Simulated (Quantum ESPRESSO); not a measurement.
# Neighbours in GdCo₅, shell by shell

GdCo₅, hexagonal, space group P6/mmm (No. 191), with a = 4.855 Å and c = 3.880 Å. The picture shows the structure after relaxing cell and atoms with vdW-DF in Quantum ESPRESSO.

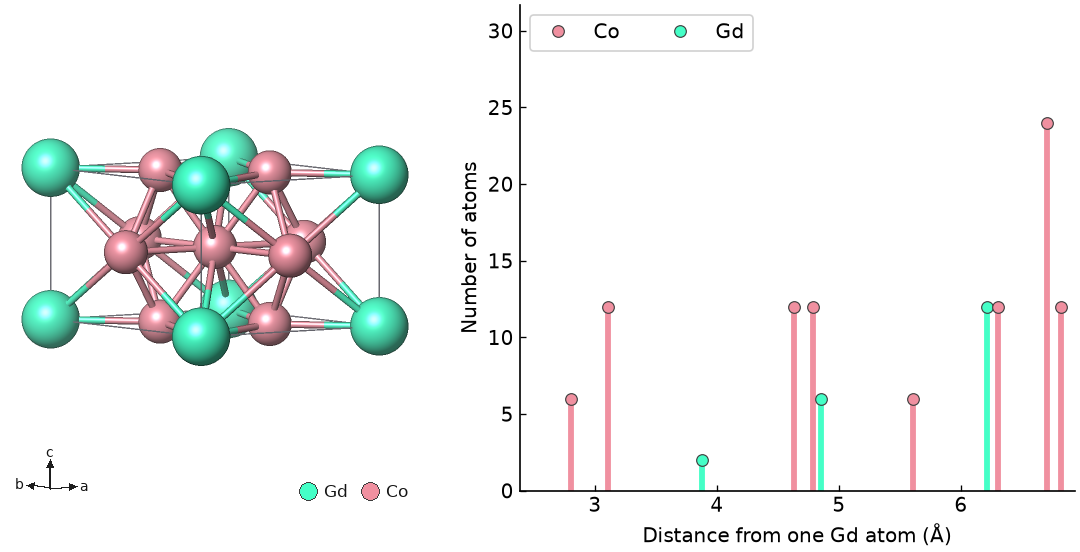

Counting outward from one Gd, the atoms come in shells: 6 Co at 2.80 Å, 12 Co at 3.11 Å, 2 Gd at 3.88 Å and 12 Co at 4.63 Å. These are the distances at which a pair distribution function of the crystal peaks. The nearest other Gd atoms lie 3.88 Å away, 1.38 times as far as the first shell.

| distance (Å) | element | atoms |
| --- | --- | --- |
| 2.803 | Co | 6 |
| 3.107 | Co | 12 |
| 3.880 | Gd | 2 |
| 4.630 | Co | 12 |
| 4.786 | Co | 12 |
| 4.855 | Gd | 6 |
| 5.606 | Co | 6 |
| 6.215 | Gd | 12 |
| 6.306 | Co | 12 |
| 6.709 | Co | 24 |
| 6.817 | Co | 12 |

Measured cost: 7.9 min on 8 MPI ranks of Arm Neoverse V2, shared host (Quantum ESPRESSO's pw.x, cell relaxation, vdW-DF-cx, spin-polarised, GdCo5, 6 atoms, k-mesh 6×6×6, cutoff 1306.1 eV).

[This study's Quantum ESPRESSO runs used version 7.5.]
